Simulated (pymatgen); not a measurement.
# Ba₇Al₁₃: powder lines when the lattice is scaled

Ba₇Al₁₃, trigonal, space group P3̄m1 (No. 164), a = 6.100 Å and c = 17.269 Å. Kinematic patterns for X-rays of 1.2407 Å, computed for this cell and for copies with all axes scaled by −1.0 % and +2.0 %.

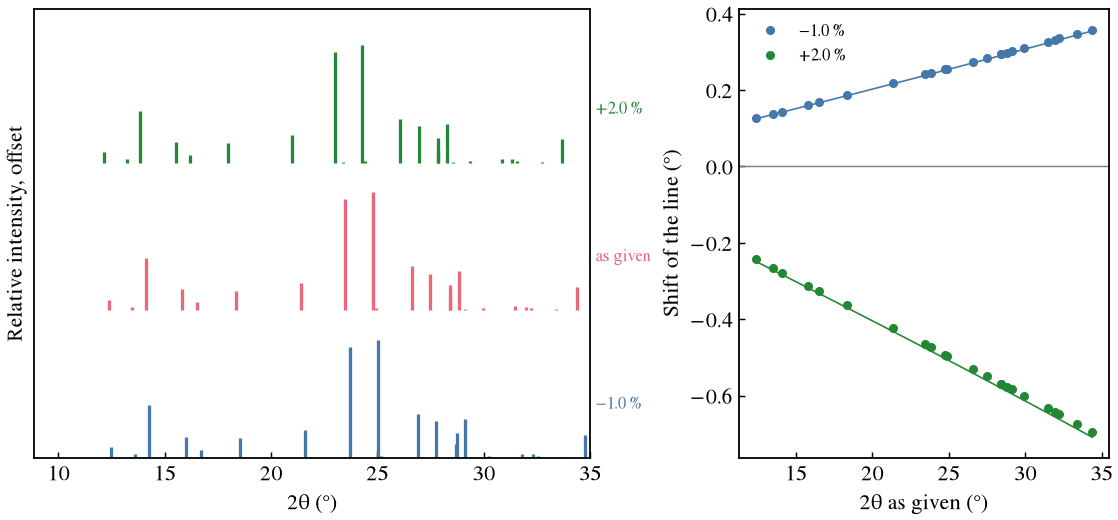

When every axis grows by 2.0 %, (003) at 12.37° moves by −0.24° and (205) at 34.40° by −0.70°. Differentiating Bragg's law gives Δ(2θ) = −2 tan θ · Δd/d (the curves on the right), so the same strain shifts lines at high angles most. That's why lattice constants are best taken from them.

Measured cost of the runs behind these results (pymatgen, X-ray powder pattern, Ba7Al13): 3 runs, 0.99 to 1.1 s each, on 1 thread of AMD EPYC 9R45 (Zen 5), shared host.
